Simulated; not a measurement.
**TiO: density, localisation and related maps**

```
Ti O
1.0
     0.00000    0.00000   -2.83144
     2.92691    0.00000    0.00000
     0.00000   -4.35217    0.00000
Ti O
2 2
Direct
  0.00000 0.50000 0.83333
  0.00000 0.00000 0.33333
  0.50000 0.50000 0.50000
  0.50000 0.00000 0.00000
```

Space group Amm2; changed on purpose from its base cell (normal strain along x +0.0367, normal strain along y -0.1100); not relaxed (largest force 0.5 eV/Å); computed pressure about 25 GPa in this cell; computed without spin polarisation; PAW files of the earlier set (soft_1).

Method: DFT PBE, scalar-relativistic, plane waves, PAW.

The density is the valence pseudo-density of a PAW calculation; it isn't the true density close to the nuclei.

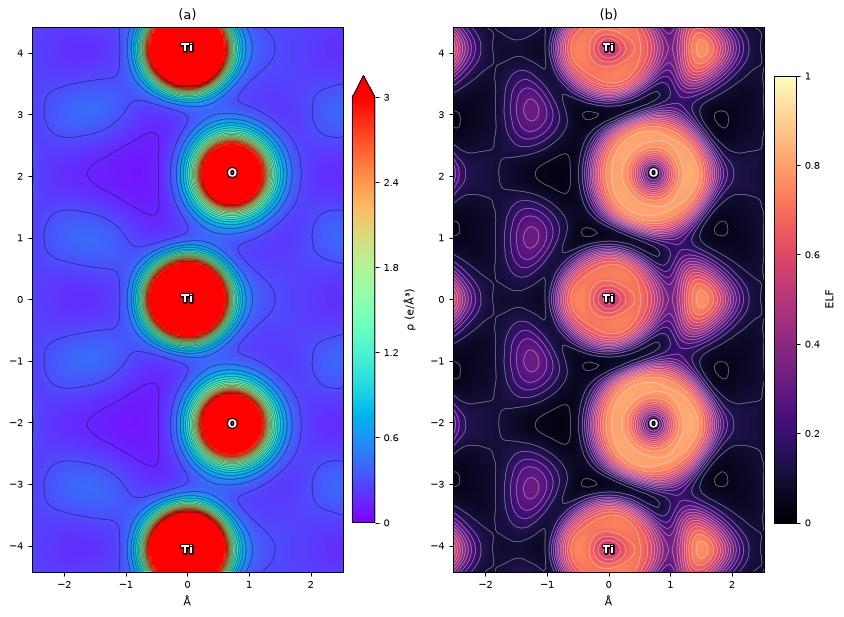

Figure 1. (a) valence pseudo-density; (b) electron localisation function on the (11̄0) plane of the conventional cell.

Read the bonding off the picture.

- The section cuts through Ti and O sites.
- Ti–O (2.16 Å): ρ at the midpoint is about 0.41 e/Å³; the ELF peaks at about 0.80 in the valence shell of O, 0.6 Å from its nucleus, and is about 0.10 at the midpoint: no localised pair shows between them.
- Between the atoms the lowest density in this plane is 0.09 e/Å³.
- The ELF has a maximum of about 0.75 in the space between the atoms, on no atom or two-centre bond.
- The features right at Ti lie inside the PAW spheres, where the map follows smoothed inner orbitals and isn't to be read closely.

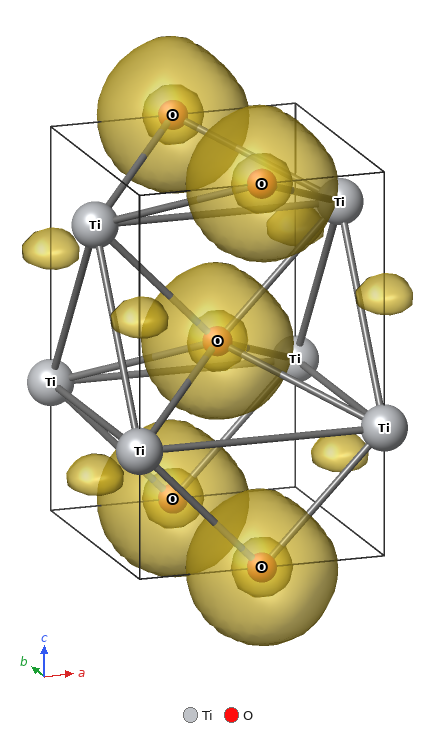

Figure 2. Isosurface of the ELF at 0.65 (yellow), seen slightly off an axis. Only the valence region is drawn (cores and ρ < 0.01 e/Å³ removed). Sticks mark near contacts.

What do the ELF domains correspond to?

The surface consists of two regions wrapped around O (the valence shell of each) and two pockets between the atoms, centred on no nucleus (multi-centre or interstitial), counted in one cell of 4 atoms. Any copies at cell faces, edges or corners count once. Profiles from the grid: Ti–O (2.03 Å): the ELF peaks at about 0.80 in the valence shell of O, 0.6 Å from its nucleus, and is about 0.15 at the midpoint: no shared electron pair shows on this line. Ti–Ti (2.62 Å): the ELF is about 0.25 at the midpoint (no shared electron pair shows on this line).

Does the calculation give a band gap?

It is metallic or semimetallic at this level of theory: no gap opens; semilocal functionals without U, or without the true magnetic order, often close the gap of such compounds.

Timing: the PBE single point behind this (2 atoms in its input) took 44 s of wall time on one thread of Arm Neoverse V1, with a peak memory of 0.57 GiB. Launch command: `dft run input.yaml --threads 1 --pin off --max-ram 2048MiB --backend cpu --events-out ev --progress --plain --runs-dir out`. The host was shared, so the time is rough. The program was a development build.
